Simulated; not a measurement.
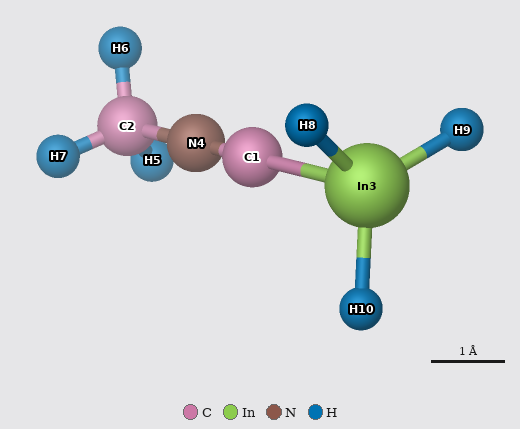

**Figure 1.** The input geometry (ball-and-stick view, seen at a tilt; atoms are numbered from 1 in the order of the input). Sticks mark near contacts. Bond lengths as drawn: C–H 1.09 Å, C–In 2.37 Å, C–N 1.16 to 1.41 Å and H–In 1.71 Å.

**Geometry relaxation, with input and output: C2H6InN**

System: C2H6InN.
Method: RKS PBE-D4/def2-SVP.

The geometry: GFN2-xTB start. Figures and captions count atoms from 1; the log counts them from 0 in places.

**Output**
```
Functional definition: PBE
  name "PBE"
  cite "Perdew, Burke & Ernzerhof, Phys. Rev. Lett. 77, 3865 (1996) doi:10.1103/PhysRevLett.77.3865"
  parent pbe
  parameter kappa = 0.804
  parameter beta = 0.06672455060314922
  exchange = pbe_x(kappa = kappa, mu = beta*pi^2/3)
  correlation = pbe_c(beta = beta)
these checks for a lower state are left out or cut short: starts
1152 factors; their error is unknown
mean field evaluation 1: about -8820.9127 eV, gradient 4.3e1 eV
mean field evaluation 2: about -8818.5880 eV, gradient 5.5e1 eV
mean field evaluation 4: about -8825.7379 eV, gradient 4.2e0 eV
mean field evaluation 8: about -8825.7870 eV, gradient 7.3e-2 eV
mean field evaluation 16: about -8825.7573 eV, gradient 4.2e-5 eV
mean field -8825.75732280 eV, -324.3405992997 hartree, gradient 4.2e-5 eV, S^2 0.000000; 0 other end points of the search recorded, 0 dependent functions left out
the calculation of the forces begins
reference -8825.75737973 eV, -324.3406013918 hartree; 23, 23 occupied and 75, 75 virtual orbitals, 1152 factors
relax step   1: F+E_penalty+E_count = -8825.92005419 eV  Δ(F+E_penalty+E_count) = +0.000e0 eV  max|allowed force component| = 2.010e0 eV/Å  Δτ_max = 0.0000 Å  (23 SCF iters, accepted)
these checks for a lower state are left out or cut short: starts, cluster_reference, orbital_swaps, neighbouring_geometries, increment
1152 factors; their error is unknown
mean field -8825.82954388 eV, -324.3432533754 hartree, gradient 2.1e-5 eV, S^2 0.000000; 0 other end points of the search recorded, 0 dependent functions left out
the calculation of the forces begins
reference -8825.82960119 eV, -324.3432554816 hartree; 23, 23 occupied and 75, 75 virtual orbitals, 1152 factors
relax step   2: F+E_penalty+E_count = -8825.98970971 eV  Δ(F+E_penalty+E_count) = -6.966e-2 eV  max|allowed force component| = 2.902e-1 eV/Å  Δτ_max = 0.0776 Å  (29 SCF iters, accepted)
these checks for a lower state are left out or cut short: starts, cluster_reference, orbital_swaps, neighbouring_geometries, increment
1152 factors; their error is unknown
mean field -8825.83408121 eV, -324.3434201191 hartree, gradient 2.3e-5 eV, S^2 0.000000; 0 other end points of the search recorded, 0 dependent functions left out
the calculation of the forces begins
reference -8825.83413852 eV, -324.3434222255 hartree; 23, 23 occupied and 75, 75 virtual orbitals, 1152 factors
relax step   3: F+E_penalty+E_count = -8825.99464955 eV  Δ(F+E_penalty+E_count) = -4.940e-3 eV  max|allowed force component| = 1.145e-1 eV/Å  Δτ_max = 0.0195 Å  (30 SCF iters, accepted)
these checks for a lower state are left out or cut short: starts, cluster_reference, orbital_swaps, neighbouring_geometries, increment
1152 factors; their error is unknown
mean field evaluation 32: about -8825.8338 eV, gradient 2.4e-1 eV
mean field -8825.83396710 eV, -324.3434159257 hartree, gradient 2.2e-5 eV, S^2 0.000000; 0 other end points of the search recorded, 0 dependent functions left out
the calculation of the forces begins
reference -8825.83402439 eV, -324.3434180313 hartree; 23, 23 occupied and 75, 75 virtual orbitals, 1152 factors
relax step   4: F+E_penalty+E_count = -8825.99462992 eV  Δ(F+E_penalty+E_count) = +1.964e-5 eV  max|allowed force component| = 1.111e-1 eV/Å  Δτ_max = 0.0029 Å  (21 SCF iters, rejected (line search))
these checks for a lower state are left out or cut short: starts, cluster_reference, orbital_swaps, neighbouring_geometries, increment
1152 factors; their error is unknown
mean field -8825.83420571 eV, -324.3434246945 hartree, gradient 1.2e-5 eV, S^2 0.000000; 0 other end points of the search recorded, 0 dependent functions left out
the calculation of the forces begins
reference -8825.83426303 eV, -324.3434268012 hartree; 23, 23 occupied and 75, 75 virtual orbitals, 1152 factors
relax step   5: F+E_penalty+E_count = -8825.99479549 eV  Δ(F+E_penalty+E_count) = -1.459e-4 eV  max|allowed force component| = 3.453e-2 eV/Å  Δτ_max = 0.0014 Å  (21 SCF iters, accepted)
these checks for a lower state are left out or cut short: starts, cluster_reference, orbital_swaps, neighbouring_geometries, increment
1152 factors; their error is unknown
mean field -8825.83441135 eV, -324.3434322516 hartree, gradient 7.9e-6 eV, S^2 0.000000; 0 other end points of the search recorded, 0 dependent functions left out
the calculation of the forces begins
reference -8825.83446872 eV, -324.3434343599 hartree; 23, 23 occupied and 75, 75 virtual orbitals, 1152 factors
relax step   6: F+E_penalty+E_count = -8825.99490308 eV  Δ(F+E_penalty+E_count) = -1.076e-4 eV  max|allowed force component| = 3.450e-3 eV/Å  Δτ_max = 0.0078 Å  (23 SCF iters, accepted)
```

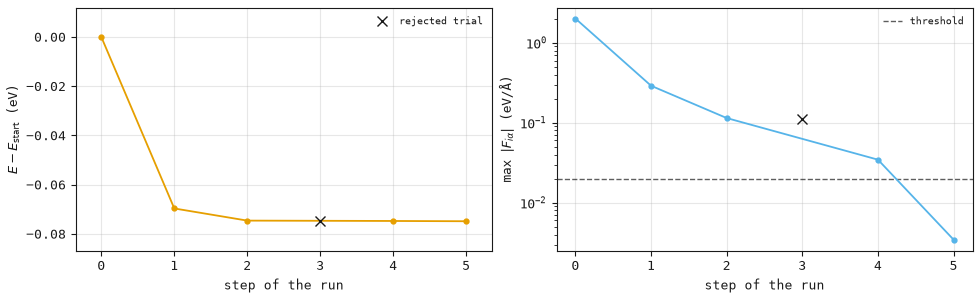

**Figure 2.** Progress of the relaxation, step by step (the first geometry is step 0 here and step 1 in the log).

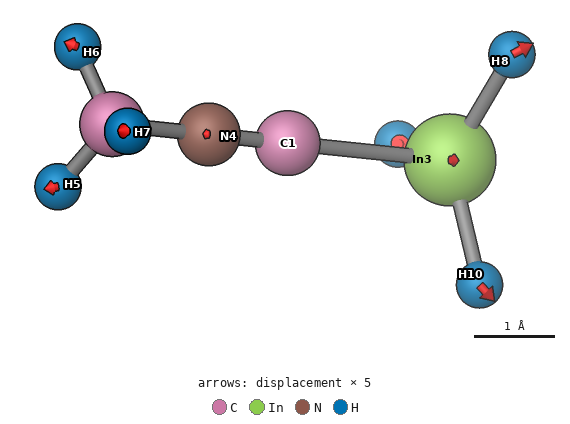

**Figure 3.** The starting structure with the displacements as red arrows, magnified 5 times (ball-and-stick view, seen at a tilt). The two geometries are laid on each other by the best rigid fit. Over 5 geometry steps the energy falls by 0.075 eV. Largest force component: 2 eV/Å at the start, 0.0034 eV/Å at the end. The line search rejected the trial step at point 3 (counted from 0) and went back. H8 moves most after the best rigid fit: 0.064 Å. By element the largest moves are H 0.064 Å, In 0.030 Å, N 0.020 Å, C 0.019 Å. Among the contacts that change: In3–H10 1.706 → 1.752 Å, C1–In3 2.371 → 2.402 Å, C1–N4 1.158 → 1.176 Å, C2–H5 1.090 → 1.108 Å. (Atoms are counted from 1 in the order of the input.)

```
these checks for a lower state are left out or cut short: starts
1152 factors; their error is unknown
mean field -8825.83441135 eV, -324.3434322516 hartree, gradient 7.9e-6 eV, S^2 0.000000; 0 other end points of the search recorded, 0 dependent functions left out
the calculation of the forces begins
reference -8825.83446872 eV, -324.3434343599 hartree; 23, 23 occupied and 75, 75 virtual orbitals, 1152 factors
Total energy: -8825.99496045 eV, -324.3493323223 hartree
Atom 0 at    -0.001136     0.000316    -0.243539 Å, force     0.000349    -0.000005     0.003450 eV/Å
Atom 1 at    -0.000653    -0.004946     2.345052 Å, force     0.000205    -0.000033    -0.001002 eV/Å
Atom 2 at     0.000861     0.005600    -2.645962 Å, force     0.000054     0.000009    -0.002230 eV/Å
Atom 3 at    -0.000816    -0.002094     0.932399 Å, force    -0.000578     0.000021     0.000442 eV/Å
Atom 4 at    -1.042421    -0.016017     2.722675 Å, force    -0.000137    -0.000009     0.000067 eV/Å
Atom 5 at     0.511370     0.901680     2.724354 Å, force     0.000023     0.000032    -0.000002 eV/Å
Atom 6 at     0.529227    -0.902785     2.720716 Å, force     0.000019    -0.000013    -0.000016 eV/Å
Atom 7 at     1.741446     0.007476    -2.849452 Å, force     0.000400    -0.000013    -0.000482 eV/Å
Atom 8 at    -0.870147     1.512516    -2.849695 Å, force    -0.000175     0.000245    -0.000129 eV/Å
Atom 9 at    -0.867742    -1.501757    -2.856537 Å, force    -0.000160    -0.000233    -0.000097 eV/Å
Dipole moment:    -0.000538    -0.003267     1.543004 e Å
Checks for a lower state left out: starts
```

**Trajectory as extended XYZ (Å, eV, eV/Å), 6 frames, from step=1 to step=6**
```
10
Properties=species:S:1:pos:R:3:forces:R:3 step=1 energy=-8825.92005
C    -0.0051   -0.0001   -0.2449    0.0001   0.0031  -1.9972
C     0.0002   -0.0050    2.3264    0.0020   0.0004  -0.6963
In    0.0001    0.0041   -2.6162    0.0002   0.0127   0.1100
N    -0.0002   -0.0023    0.9128   -0.0035  -0.0068   2.0097
H    -1.0297   -0.0157    2.6838   -0.5347  -0.0048   0.2732
H     0.5064    0.8914    2.6846    0.2645   0.4681   0.2784
H     0.5239   -0.8924    2.6823    0.2729  -0.4606   0.2710
H     1.6969    0.0096   -2.8036    0.5310  -0.0026  -0.0805
H    -0.8462    1.4743   -2.8094   -0.2658   0.4555  -0.0824
H    -0.8464   -1.4639   -2.8158   -0.2667  -0.4649  -0.0860
10
Properties=species:S:1:pos:R:3:forces:R:3 step=2 energy=-8825.98971
C    -0.0033    0.0002   -0.2370    0.0046   0.0003   0.0124
C     0.0000   -0.0050    2.3539    0.0035   0.0003  -0.2902
In    0.0001    0.0058   -2.6385    0.0015   0.0022  -0.0951
N     0.0005   -0.0022    0.9389   -0.0091  -0.0009  -0.0073
H    -1.0391   -0.0159    2.7225   -0.1512  -0.0013   0.0907
H     0.5106    0.8992    2.7247    0.0744   0.1320   0.0922
H     0.5283   -0.9003    2.7215    0.0770  -0.1302   0.0901
H     1.7531    0.0070   -2.8553   -0.1389   0.0010   0.0341
H    -0.8768    1.5227   -2.8617    0.0708  -0.1210   0.0365
H    -0.8734   -1.5116   -2.8689    0.0673   0.1176   0.0366
10
Properties=species:S:1:pos:R:3:forces:R:3 step=3 energy=-8825.99465
C    -0.0035    0.0002   -0.2457    0.0057  -0.0002   0.0264
C    -0.0001   -0.0049    2.3449    0.0032   0.0003  -0.1145
In    0.0004    0.0055   -2.6459   -0.0004   0.0000   0.0047
N     0.0001   -0.0022    0.9303   -0.0084  -0.0003   0.0346
H    -1.0424   -0.0159    2.7187   -0.0149  -0.0001   0.0233
H     0.5122    0.9021    2.7207    0.0072   0.0130   0.0235
H     0.5299   -0.9031    2.7173    0.0076  -0.0129   0.0230
H     1.7423    0.0077   -2.8414   -0.0043  -0.0004  -0.0073
H    -0.8705    1.5133   -2.8458    0.0017  -0.0036  -0.0070
H    -0.8683   -1.5027   -2.8530    0.0025   0.0042  -0.0068
10
Properties=species:S:1:pos:R:3:forces:R:3 step=4 energy=-8825.99463 accepted=F
C    -0.0036    0.0002   -0.2459    0.0059  -0.0003   0.0769
C    -0.0001   -0.0049    2.3420    0.0033   0.0001  -0.0176
In    0.0004    0.0055   -2.6436   -0.0004   0.0000  -0.0031
N     0.0001   -0.0022    0.9305   -0.0086   0.0000  -0.1111
H    -1.0417   -0.0159    2.7171   -0.0259  -0.0002   0.0255
H     0.5118    0.9015    2.7191    0.0125   0.0224   0.0256
H     0.5296   -0.9025    2.7157    0.0131  -0.0222   0.0251
H     1.7423    0.0077   -2.8396   -0.0045  -0.0005  -0.0074
H    -0.8705    1.5133   -2.8441    0.0018  -0.0038  -0.0071
H    -0.8683   -1.5027   -2.8513    0.0026   0.0044  -0.0069
10
Properties=species:S:1:pos:R:3:forces:R:3 step=5 energy=-8825.99480
C    -0.0034    0.0002   -0.2452    0.0050  -0.0001  -0.0068
C    -0.0001   -0.0049    2.3435    0.0025   0.0001  -0.0345
In    0.0004    0.0055   -2.6455   -0.0001   0.0001   0.0037
N     0.0000   -0.0022    0.9305   -0.0072  -0.0002   0.0228
H    -1.0424   -0.0159    2.7191   -0.0005   0.0001   0.0116
H     0.5122    0.9021    2.7211    0.0002   0.0006   0.0113
H     0.5299   -0.9031    2.7177    0.0003  -0.0006   0.0110
H     1.7421    0.0077   -2.8417   -0.0028  -0.0004  -0.0067
H    -0.8704    1.5131   -2.8461    0.0010  -0.0023  -0.0063
H    -0.8682   -1.5025   -2.8533    0.0016   0.0027  -0.0061
10
Properties=species:S:1:pos:R:3:forces:R:3 step=6 energy=-8825.99490
C    -0.0011    0.0003   -0.2435    0.0003   0.0000   0.0034
C    -0.0007   -0.0049    2.3451    0.0002   0.0000  -0.0010
In    0.0009    0.0056   -2.6460    0.0001   0.0000  -0.0022
N    -0.0008   -0.0021    0.9324   -0.0006   0.0000   0.0004
H    -1.0424   -0.0160    2.7227   -0.0001   0.0000   0.0001
H     0.5114    0.9017    2.7244    0.0000   0.0000   0.0000
H     0.5292   -0.9028    2.7207    0.0000   0.0000   0.0000
H     1.7414    0.0075   -2.8495    0.0004   0.0000  -0.0005
H    -0.8701    1.5125   -2.8497   -0.0002   0.0002  -0.0001
H    -0.8677   -1.5018   -2.8565   -0.0002  -0.0002  -0.0001
```

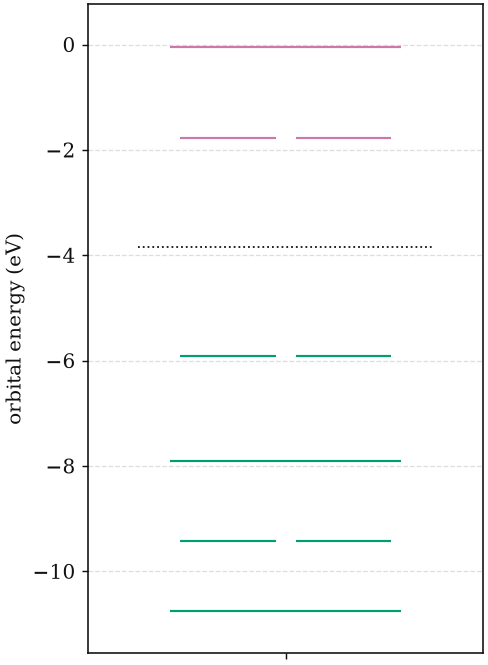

**Figure 4.** Orbital energies near the frontier; the dotted line parts filled from empty levels, and levels within 0.02 eV of each other stand side by side. Highest filled −5.91 eV, lowest empty −1.77 eV, 4.14 eV apart.

This output came from the following input.

**Input**
```yaml
crystal:
  periodic: [false, false, false]
  atoms:
    - {symbol: C, position_ang: [-0.005090, -0.000130, -0.244860]}
    - {symbol: C, position_ang: [0.000160, -0.004970, 2.326450]}
    - {symbol: In, position_ang: [0.000110, 0.004080, -2.616230]}
    - {symbol: N, position_ang: [-0.000200, -0.002320, 0.912760]}
    - {symbol: H, position_ang: [-1.029680, -0.015700, 2.683820]}
    - {symbol: H, position_ang: [0.506450, 0.891420, 2.684610]}
    - {symbol: H, position_ang: [0.523870, -0.892370, 2.682330]}
    - {symbol: H, position_ang: [1.696900, 0.009580, -2.803600]}
    - {symbol: H, position_ang: [-0.846170, 1.474330, -2.809430]}
    - {symbol: H, position_ang: [-0.846360, -1.463930, -2.815840]}
basis:
  gaussian: {orbitals: def2-SVP}
hamiltonian: {xc: pbe, dispersion: d4}
scf: {omitted_lower_state_checks: [starts]}
output: {orbitals: {seedname: orbitals}}
relax: {f_tol: 0.02, max_steps: 100}
```

Command:
```bash
dft run in.yaml --threads 2 --pin off --events-out ev --progress --plain --max-ram 4352MiB
```

**Summary**

| quantity | value |
| --- | --- |
| outcome | converged |
| total energy | −8825.9950 eV |
| mean-field energy | −8825.8345 eV |
| dispersion energy | −0.1605 eV |
| SCF solution under orbital rotations | stable |
| HOMO | −5.91 eV |
| LUMO | −1.77 eV |
| largest force (length of the vector) at the end | 0.003 eV/Å |
| dipole moment | 7.41 D |
| hardware | 2 threads of Arm Neoverse V1, 23 GiB of memory available, shared host |
| wall time | 11 s (CPU time 21 s) |
| peak memory | 0.13 GiB |
